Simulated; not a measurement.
**HfN: a changed input and its effect**

System: HfN (Fm-3m, 4 atoms in the cell).
Method of run 1: DFT PBEsol, scalar-relativistic, plane waves, PAW, PAW set soft_1, no spin polarisation.

The structure derives from an entry of the Crystallography Open Database. Text and figures count atoms from 1; the logs count them from 0 in places.

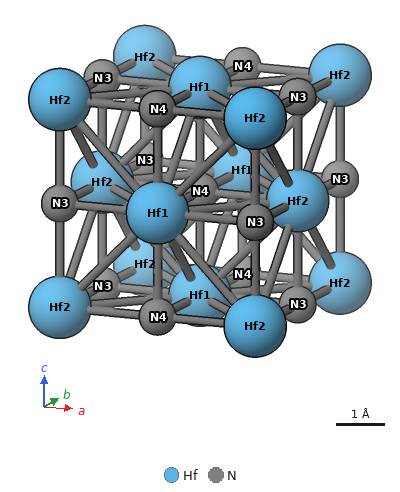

**Figure 1.** The input geometry (ball-and-stick view of the cell 2 times as large as that of the calculation, set on its symmetry axes, seen slightly off an axis; atoms are numbered from 1 in the order of the input). An atom can appear more than once, as a periodic image. Near neighbours in the periodic cell (some may lie outside the picture): Hf has 12 Hf at 3.18 Å and 6 N at 2.25 Å; N has 6 Hf at 2.25 Å.

## Input, run 1
```yaml
crystal:
  lattice:
    - [0.0, -2.2508000098, -2.2508000098]
    - [0.0, 2.2508000098, -2.2508000098]
    - [4.5016000196, 0.0, 0.0]
  atoms:
    - { symbol: Hf, position: [0.5, 0.5, 0.5] }
    - { symbol: Hf, position: [0.0, 0.0, 0.0] }
    - { symbol: "N", position: [0.5, 0.5, 0.0] }
    - { symbol: "N", position: [0.0, 0.0, 0.5] }
basis:
  ecutwfc: 520.0
kpoints:
  mp_grid: { grid: [14, 14, 10] }
hamiltonian:
  xc: pbesol
  pseudopotentials: { kind: paw, paw: { folder: soft_1 } }
scf:
  occupations: { method: gaussian, width: 0.15 }
output:
  forces: true
  stress: true
  eigenvalues: true
```

Launched with:
```bash
dft run input.yaml --threads 2 --pin off --max-ram 4096MiB --backend cpu --events-out ev --progress --plain --runs-dir out
```

Hardware: 2 threads of Arm Neoverse N1, 98 GiB of memory available, shared host.

## Output, shortened to warnings, some set-up lines, iterations and results (run 1)
```
Warning: [file] the record states the generating functional pbe (its physics header spells it `PBE`), which answers neither for hamiltonian.xc's functional nor for the pbesol family's — results may be inconsistent (PPs are generated against a specific XC)
Warning: [file] the record states the generating functional pbe (its physics header spells it `PBE`), which answers neither for hamiltonian.xc's functional nor for the pbesol family's — results may be inconsistent (PPs are generated against a specific XC)
Basis set: ecut = 520 eV, 1245 PW (Γ), exchange–correlation on 48×48×72 points (8 copies of the dense FFT grid, shifted against one another)
Symmetry: 32 space group operations
k-points: 216 of 1960
Initial density: superposition of atomic densities (chi_scale 0.1, normalization cell, long waves kept (reshape's long-wave potential 0.00 eV rms))
[...]
SCF iter   1: F=—  HF=-31962.110962 eV  |F-HF|=—  |Δ(HF+E_count)|=         —  Δρ=4.67e-2  dr2=5.06e-1  ethr=3.10e-3  ⟨swp⟩=4.7  Hψ=25800  notcnv=0  defer=5
SCF iter   2: F=—  HF=-31962.074215 eV  |F-HF|=—  |Δ(HF+E_count)|=   3.67e-2  Δρ=2.86e-2  dr2=1.57e-1  ethr=8.17e-4  ⟨swp⟩=1.1  Hψ=9971  notcnv=0  defer=22
SCF iter   3: F=—  HF=-31962.059917 eV  |F-HF|=—  |Δ(HF+E_count)|=   1.43e-2  Δρ=5.96e-3  dr2=1.70e-2  ethr=2.53e-4  ⟨swp⟩=1.1  Hψ=7885  notcnv=0  defer=22
SCF iter   4: F=—  HF=-31962.056995 eV  |F-HF|=—  |Δ(HF+E_count)|=   2.92e-3  Δρ=1.76e-3  dr2=8.22e-4  ethr=2.73e-5  ⟨swp⟩=2.0  Hψ=13792  notcnv=0  defer=22
SCF iter   5: F=—  HF=-31962.056251 eV  |F-HF|=—  |Δ(HF+E_count)|=   7.44e-4  Δρ=1.18e-3  dr2=3.53e-4  ethr=1.33e-6  ⟨swp⟩=2.0  Hψ=15355  notcnv=0  defer=102
SCF iter   6: F=—  HF=-31962.056280 eV  |F-HF|=—  |Δ(HF+E_count)|=   2.89e-5  Δρ=3.02e-4  dr2=2.75e-5  ethr=5.69e-7  ⟨swp⟩=2.0  Hψ=10906  notcnv=0  defer=102
SCF iter   7: F=—  HF=-31962.056291 eV  |F-HF|=—  |Δ(HF+E_count)|=   1.09e-5  Δρ=5.94e-5  dr2=1.04e-6  ethr=4.44e-8  ⟨swp⟩=2.5  Hψ=13092  notcnv=0  defer=116
SCF iter   8: F=-31962.056291 eV  HF=-31962.056291 eV  |F-HF|=5.45e-8  |Δ(HF+E_count)|=   1.40e-7  Δρ=1.38e-5  dr2=8.10e-8  ethr=1.61e-10  ⟨swp⟩=7.9  Hψ=42924  notcnv=0
SCF 1 converged in 8 iterations: F = -31962.056291 eV  dr2 = 8.10e-8
SCF converged after 8 iterations
Free energy (F): -31962.056291 eV
Harris-Foulkes:  -31962.056291 eV  (|F-HF|=5.45e-8)
Internal energy: -31962.041495 eV  (E = F + TS)
E sigma→0 (E₀):  -31962.048893 eV
Entropy (-TS):   -0.014796 eV (-3.699 meV/atom)
Fermi energy:    22.257957 eV
--- Per-component energies (eV) ---
  E_band       = 266.718106
  E_kinetic    = 1079.063238
  E_local      = -11836.626028  (includes V_loc(G=0)·N_el)
  E_nonlocal   = 206.555173
  E_hartree    = 5826.068047
  E_xc         = -650.054403
  E_vxc        = -663.612372  (∫ρ·V_xc dr)
  E_paw        = -15402.438780  (= ΣΔE_a)
  E_vpaw       = -170.772606  (= ΣTr[D̂ρ^β])
  E_aug_tail   = 0.000078  (compensation charges beyond the density's cutoff)
  E_ewald      = -11187.167129
  E_core_change = 2.558310  (= ΣΔE_core)
  E_smearing   = -0.014796  (= −TS)
  E_closure    = -0.000000  (closes the sum)
  Σ components = -31962.056291   (vs F -31962.056291, Δ=0.00e0)
--- Forces (eV/Å), atoms counted from 1 ---
  atom   1  Hf     0.00000000    -0.00000000    -0.00000000
  atom   2  Hf     0.00000000     0.00000000     0.00000000
  atom   3  N      0.00000000    -0.00000000     0.00000000
  atom   4  N      0.00000000    -0.00000000     0.00000000
  max |Σ_I F_I| component: 1.32e-29 eV/Å
--- Stress (GPa, compression-positive) ---
       -0.525549      -0.000000       0.000000
       -0.000000       0.255518       0.000000
        0.000000      -0.000000       0.255518
  P = ⅓ Tr σ = -0.0048 GPa (-0.048 kbar)
```

The input of run 2 differs as follows (lines with − go, lines with + come):
```diff
-  ecutwfc: 520.0
+  ecutrho_ratio: 8
+  hubbard: { sites: [{ species: Hf, l: d, u_eff: 3.0 }], double_counting: fll }
```

Predict how the results change.

The total energies belong to different models, so their difference says nothing on which is more stable or more accurate. The pressure goes from 0.00 to 4.33 GPa. The SCF takes 9 iterations against 8. The plane waves at Γ go from 1245 to 903.

## Output, shortened to warnings, some set-up lines, iterations and results (run 2)
```
Warning: [file] the record states the generating functional pbe (its physics header spells it `PBE`), which answers neither for hamiltonian.xc's functional nor for the pbesol family's — results may be inconsistent (PPs are generated against a specific XC)
Warning: [file] the record states the generating functional pbe (its physics header spells it `PBE`), which answers neither for hamiltonian.xc's functional nor for the pbesol family's — results may be inconsistent (PPs are generated against a specific XC)
Basis set: ecut = 420 eV, 903 PW (Γ), exchange–correlation on 64×64×90 points (8 copies of the dense FFT grid, shifted against one another)
Symmetry: 32 space group operations
k-points: 216 of 1960
Initial density: superposition of atomic densities (chi_scale 0.1, normalization cell, long waves of neutral atoms under a Hubbard term (reshape's long-wave potential 0.00 eV rms, cloud 2.46 Å wide))
[...]
SCF iter   1: F=—  HF=-31955.912826 eV  |F-HF|=—  |Δ(HF+E_count)|=         —  Δρ=5.62e-2  dr2=1.24e0  ethr=2.01e-3  ⟨swp⟩=1.0  Hψ=36211  notcnv=0
SCF iter   2: F=—  HF=-31955.831586 eV  |F-HF|=—  |Δ(HF+E_count)|=   8.12e-2  Δρ=3.10e-2  dr2=2.09e-1  ethr=2.00e-3  ⟨swp⟩=2.0  Hψ=12787  notcnv=0  defer=3
SCF iter   3: F=—  HF=-31955.877944 eV  |F-HF|=—  |Δ(HF+E_count)|=   4.64e-2  Δρ=1.02e-2  dr2=2.41e-2  ethr=3.37e-4  ⟨swp⟩=1.0  Hψ=9942  notcnv=0  defer=14
SCF iter   4: F=—  HF=-31955.880082 eV  |F-HF|=—  |Δ(HF+E_count)|=   2.14e-3  Δρ=2.90e-3  dr2=2.79e-3  ethr=3.88e-5  ⟨swp⟩=2.2  Hψ=13068  notcnv=0  defer=14
SCF iter   5: F=—  HF=-31955.876501 eV  |F-HF|=—  |Δ(HF+E_count)|=   3.58e-3  Δρ=1.38e-3  dr2=6.77e-4  ethr=4.50e-6  ⟨swp⟩=2.5  Hψ=16004  notcnv=0  defer=16
SCF iter   6: F=—  HF=-31955.876597 eV  |F-HF|=—  |Δ(HF+E_count)|=   9.58e-5  Δρ=2.36e-4  dr2=1.60e-5  ethr=1.09e-6  ⟨swp⟩=2.0  Hψ=14405  notcnv=0  defer=16
SCF iter   7: F=—  HF=-31955.876589 eV  |F-HF|=—  |Δ(HF+E_count)|=   8.33e-6  Δρ=4.16e-5  dr2=4.59e-7  ethr=2.58e-8  ⟨swp⟩=2.6  Hψ=12982  notcnv=0  defer=16
SCF iter   8: F=—  HF=-31955.876589 eV  |F-HF|=—  |Δ(HF+E_count)|=   3.98e-7  Δρ=1.48e-5  dr2=9.45e-8  ethr=1.61e-10  ⟨swp⟩=11.3  Hψ=48266  notcnv=0
SCF iter   9: F=-31955.876589 eV  HF=-31955.876589 eV  |F-HF|=3.81e-9  |Δ(HF+E_count)|=   7.03e-8  Δρ=2.79e-6  dr2=2.63e-9  ethr=1.52e-10  ⟨swp⟩=5.6  Hψ=33400  notcnv=0
SCF 1 converged in 9 iterations: F = -31955.876589 eV  dr2 = 2.63e-9
SCF converged after 9 iterations
Free energy (F): -31955.876589 eV
Harris-Foulkes:  -31955.876589 eV  (|F-HF|=3.81e-9)
Internal energy: -31955.861558 eV  (E = F + TS)
E sigma→0 (E₀):  -31955.869074 eV
Entropy (-TS):   -0.015031 eV (-3.758 meV/atom)
Fermi energy:    22.730397 eV
--- Per-component energies (eV) ---
  E_band       = 266.827073
  E_kinetic    = 1079.371587
  E_local      = -11833.003872  (includes V_loc(G=0)·N_el)
  E_nonlocal   = 206.712185
  E_hartree    = 5822.273481
  E_xc         = -650.261107
  E_vxc        = -663.827087  (∫ρ·V_xc dr)
  E_hubbard    = 6.117345  (on-site DFT+U / exact-exchange correction)
  E_vhub       = 3.667466  (the Hubbard potential's part of the band-sum identity)
  E_paw        = -15402.462284  (= ΣΔE_a)
  E_vpaw       = -170.636253  (= ΣTr[D̂ρ^β])
  E_aug_tail   = -0.000074  (compensation charges beyond the density's cutoff)
  E_ewald      = -11187.167129
  E_core_change = 2.558310  (= ΣΔE_core)
  E_smearing   = -0.015031  (= −TS)
  E_closure    = 0.000000  (closes the sum)
  Σ components = -31955.876589   (vs F -31955.876589, Δ=0.00e0)
--- Forces (eV/Å), atoms counted from 1 ---
  atom   1  Hf     0.00000000     0.00000000     0.00000000
  atom   2  Hf     0.00000000    -0.00000000    -0.00000000
  atom   3  N      0.00000000     0.00000000    -0.00000000
  atom   4  N      0.00000000    -0.00000000    -0.00000000
  max |Σ_I F_I| component: 5.13e-30 eV/Å
--- Stress (GPa, compression-positive) ---
        3.941941      -0.000000       0.000000
       -0.000000       4.527426       0.000000
        0.000000       0.000000       4.527426
  P = ⅓ Tr σ = 4.3323 GPa (43.323 kbar)
Occupation matrices written to [file]
```

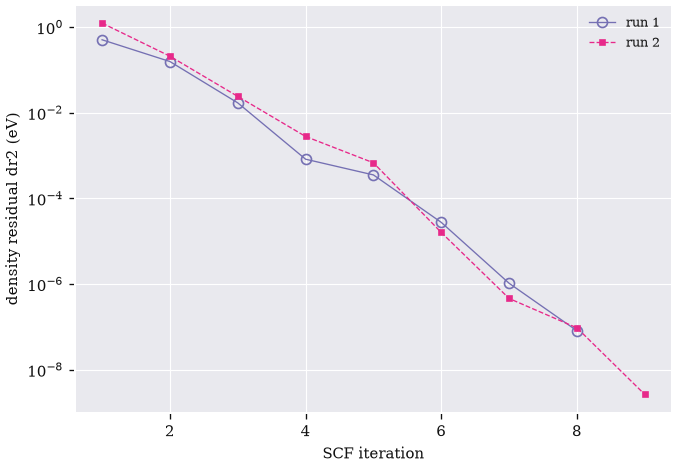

**Figure 2.** Convergence of the two runs: density residual dr2 against the SCF iteration. Run 1 takes 8 iterations in all, and run 2 takes 9.

## The two runs side by side

```tsv
quantity	run 1	run 2
outcome	converged	converged
free energy per atom (eV)	−7990.5141	−7988.9691
energy per atom, smearing taken to zero (eV)	−7990.5122	−7988.9673
gap on the mesh (eV)	0.00	0.00
pressure (GPa)	0.00	4.33
largest force (eV/Å)	0.000	0.000
SCF iterations	8	9
irreducible k-points	216	216
plane waves at Γ	1245	903
wall time (shared host)	23 s	31 s
```

For both runs: Warnings: the PAW datasets were made with another functional. Spin–orbit coupling is left out, which matters for Hf.
